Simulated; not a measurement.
# CaSe: single-point calculation

System: CaSe (I4/mmm, 2 atoms in the cell).
Method: DFT, PBEsol, PAW with the program's default frozen-core files, scalar-relativistic; levels at fixed fractional wave vectors of a strained or displaced cell, no spin polarisation.

The structure derives from an entry of the Crystallography Open Database. It belongs to a series of runs on one base structure; here: z stretched by +0.5 %, x and y held, PAW files.

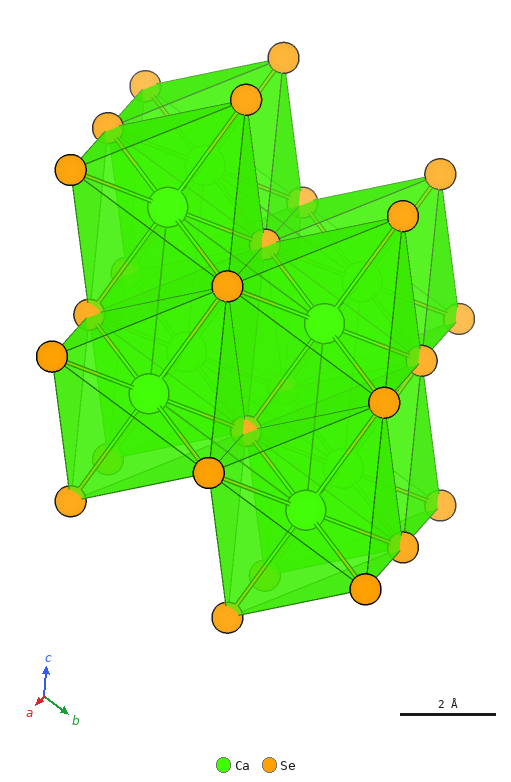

The input geometry (polyhedral view of the reduced cell, seen slightly off an axis; polyhedra are completed across the faces of the cell).

### The input
```yaml
crystal:
  lattice:
    - [0.0, 2.93445398767, 2.94912625761]
    - [2.93445398767, 0.0, 2.94912625761]
    - [2.93445398767, 2.93445398767, 0.0]
  atoms:
    - { symbol: Ca, position: [0.0, 0.0, 0.0] }
    - { symbol: Se, position: [0.5, 0.5, 0.5] }
kpoints:
  mp_grid: { grid: [6, 6, 6] }
scf:
  occupations: { method: fixed }
  convergence: { dr2_threshold: 1.0e-10 }
hamiltonian:
  xc: pbesol
  pseudopotentials: { kind: paw }
output:
  forces: true
  stress: true
  eigenstates:
    kpoints:
      - [0.0, 0.0, 0.0]
      - [0.0, -0.5, -0.5]
      - [-0.5, 0.0, -0.5]
      - [-0.5, -0.5, 0.0]
      - [-0.5, 0.0, 0.0]
      - [0.0, -0.5, 0.0]
      - [0.0, 0.0, -0.5]
      - [-0.5, -0.5, -0.5]
  eigenvalues: true
```

Hardware: 1 thread of Arm Neoverse V2, 112 GiB of memory available, shared host.

Command:
```bash
dft run input.yaml --threads 1 --pin off --max-ram 3072MiB --backend cpu --events-out ev --progress --plain --runs-dir out
```

### The program's output
```
Engine: dft, aarch64-unknown-linux-gnu
Pseudopotentials: kind: paw
Pseudopotential: Ca, paw, valence charge 10, recommended cutoff 420 eV (normal), Ca.paw
Pseudopotential: Se, paw, valence charge 16, recommended cutoff 420 eV (normal), Se.paw
Functional definition: PBEsol
  exchange = pbesol_x
  correlation = pbesol_c
Crystal: 2 atoms, lattice volume = 50.790 Å³
Basis set: ecut = 420 eV, 965 PW (Γ), exchange–correlation on 60×60×60 points (8 copies of the dense FFT grid, shifted against one another)
Bands: 17, of which v1, the nominal top of the filled ones, is band 13 counted from 1 (12 counted from 0)
Symmetry: 16 space group operations
Space group: I4/mmm (ITA 139), of the structure as read, at distance tolerance 3.7e-5 Å
k-points: 30 of 216
Non-local potential: Ca, projectors of the file, l = 0: 3, l = 1: 2, l = 2: 2
Non-local potential: Se, projectors of the file, l = 0: 2, l = 1: 2, l = 2: 3, l = 3: 1
PAW form: soft (Blöchl's): semilocal exchange-correlation on the pseudo side does not see the compensation charge
PAW frozen core: Ca, regenerated for the run's functional, and the local potential with it (the file was generated under x = pbe(κ = 0.804, μ = 0.2195149727645171), c = pbe(β = 0.06672455060314922))
PAW frozen core: Se, regenerated for the run's functional, and the local potential with it (the file was generated under x = pbe(κ = 0.804, μ = 0.2195149727645171), c = pbe(β = 0.06672455060314922))
PAW one-centre angular grid: Ca, 110 points (default); XC on 64 Gauss nodes
PAW one-centre angular grid: Se, 590 points (default); XC on 64 Gauss nodes
Initial density: superposition of atomic densities (neutral atoms: chi_scale 0, normalization atom), corrected by the library's trained network
Initial wavefunctions: pseudopotential atomic-orbital guess
Functional: x = pbesol(κ = 0.804, μ = 0.12345679012345678), c = pbesol(β = 0.046)
SCF iter   1: F=—  HF=-7222.040326 eV  |F-HF|=—  |Δ(HF+E_count)|=         —  Δρ=2.81e-3  dr2=5.28e-3  ethr=1.77e-3  ⟨swp⟩=4.2  Hψ=2445  notcnv=0  defer=19
preconditioner: auto → none  [insulator: Δε(μ)=1.851 eV  Ē_g=8.945 eV  n_scr=14 (ndim 8)  ℏωp=14.7 eV  f_vac=0.000  ε∞_Penn≈3.7]
SCF iter   2: F=—  HF=-7222.038414 eV  |F-HF|=—  |Δ(HF+E_count)|=   1.91e-3  Δρ=1.02e-3  dr2=3.31e-4  ethr=2.03e-5  ⟨swp⟩=2.5  Hψ=1065  notcnv=0  defer=59
SCF iter   3: F=—  HF=-7222.038442 eV  |F-HF|=—  |Δ(HF+E_count)|=   2.76e-5  Δρ=3.73e-4  dr2=4.53e-5  ethr=1.27e-6  ⟨swp⟩=2.1  Hψ=800  notcnv=0  defer=60
SCF iter   4: F=—  HF=-7222.038453 eV  |F-HF|=—  |Δ(HF+E_count)|=   1.11e-5  Δρ=9.84e-5  dr2=3.18e-6  ethr=1.74e-7  ⟨swp⟩=2.0  Hψ=621  notcnv=0  defer=4
SCF iter   5: F=—  HF=-7222.038454 eV  |F-HF|=—  |Δ(HF+E_count)|=   7.71e-7  Δρ=9.73e-6  dr2=7.47e-8  ethr=1.22e-8  ⟨swp⟩=2.4  Hψ=881  notcnv=0
SCF iter   6: F=—  HF=-7222.038453 eV  |F-HF|=—  |Δ(HF+E_count)|=   1.35e-6  Δρ=2.55e-6  dr2=1.19e-9  ethr=2.87e-10  ⟨swp⟩=2.7  Hψ=888  notcnv=0
SCF iter   7: F=-7222.038453 eV  HF=-7222.038453 eV  |F-HF|=1.10e-10  |Δ(HF+E_count)|=   1.81e-9  Δρ=2.33e-7  dr2=5.53e-11  ethr=1.00e-12  ⟨swp⟩=6.3  Hψ=2489  notcnv=0
SCF 1 converged in 7 iterations: F = -7222.038453 eV  dr2 = 5.53e-11
  greatest PAW one-centre occupation: 1.000 electrons in one spin orbital (limit 2), on the Se atom at site 1 (counted from 0), in its partial waves of l = 2
```

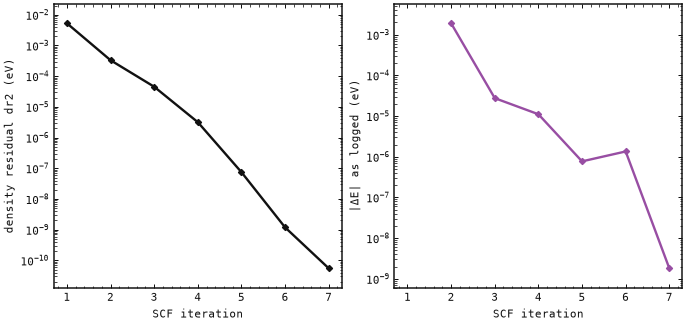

Convergence of the self-consistent field: density residual dr2 and size of the energy change against the SCF iteration. The residual falls at every step.

```
NSCF: frozen V_eff on 8 k-points
SCF converged after 7 iterations
Free energy (F): -7222.038453 eV
Harris-Foulkes:  -7222.038453 eV  (|F-HF|=1.10e-10)
Internal energy: -7222.038453 eV  (E = F + TS)
E sigma→0 (E₀):  -7222.038453 eV
Fermi energy:    7.187932 eV
--- Per-component energies (eV) ---
  E_band       = -507.950774
  E_kinetic    = 398.528013
  E_local      = -3182.433901  (includes V_loc(G=0)·N_el)
  E_nonlocal   = -529.166462
  E_hartree    = 1460.690964
  E_xc         = -240.696028
  E_vxc        = -270.463814  (∫ρ·V_xc dr)
  E_paw        = -2703.995807  (= ΣΔE_a)
  E_vpaw       = 154.204367  (= ΣTr[D̂ρ^β])
  E_aug_tail   = -0.000607  (compensation charges beyond the density's cutoff)
  E_ewald      = -2426.091869
  E_core_change = 1.127245  (= ΣΔE_core)
  E_smearing   = -0.000000  (= −TS)
  E_closure    = -0.000000  (closes the sum)
  Σ components = -7222.038453   (vs F -7222.038453, Δ=0.00e0)
--- Forces (eV/Å), atoms counted from 1 ---
  atom   1  Ca     0.00000000     0.00000000     0.00000000
  atom   2  Se    -0.00000000    -0.00000000     0.00000000
  max |Σ_I F_I| component: 6.31e-30 eV/Å
--- Stress (GPa, compression-positive) ---
       -0.096327       0.000000      -0.000000
        0.000000      -0.096327       0.000000
       -0.000000      -0.000000      -0.575156
  P = ⅓ Tr σ = -0.2559 GPa (-2.559 kbar)
--- Band table (eV; the first three rows and the last of 30) ---
  k-point 0: bands = ["-38.7670", "-38.7661", "-38.7610", "-38.7610", "-38.7602", "-32.3100", "-13.3894", "-13.3886", "-13.3886", "-4.7032", "7.1851", "7.1879", "7.1879", "10.4702", "10.8124", "10.8465", "10.8465"]
  k-point 1: bands = ["-38.7670", "-38.7661", "-38.7610", "-38.7610", "-38.7602", "-32.3081", "-13.4221", "-13.3913", "-13.3906", "-4.5338", "5.9527", "6.7777", "6.7803", "10.7466", "11.1975", "11.2142", "11.9827"]
  k-point 2: bands = ["-38.7670", "-38.7661", "-38.7610", "-38.7609", "-38.7602", "-32.3042", "-13.4869", "-13.3957", "-13.3944", "-4.1661", "4.4088", "6.1792", "6.1819", "11.0467", "12.0591", "12.0644", "13.2964"]
  k-point 29: bands = ["-38.7672", "-38.7660", "-38.7608", "-38.7608", "-38.7603", "-32.2995", "-13.4817", "-13.4251", "-13.4251", "-4.1025", "4.5721", "6.2364", "6.2364", "9.0808", "12.2229", "12.2486", "13.2834"]
```

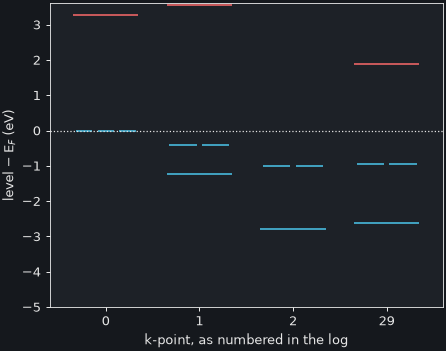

Kohn–Sham levels near the Fermi level (dotted) at the few k-points that the log prints; levels within 0.02 eV of each other stand side by side. Among these points the highest filled and lowest empty levels are 1.89 eV apart, which is the gap on the mesh.

### Results in brief

```csv
quantity,value
outcome,converged
space group (tolerance 0.01 Å),I4/mmm (139)
electrons treated,26
free energy,−7222.0385 eV
Fermi energy,7.188 eV
gap on the k-point mesh,1.89 eV
pressure,−0.26 GPa
largest force (length of the vector),under 0.001 eV/Å
wall time,2 s
peak memory,0.3 GiB
```
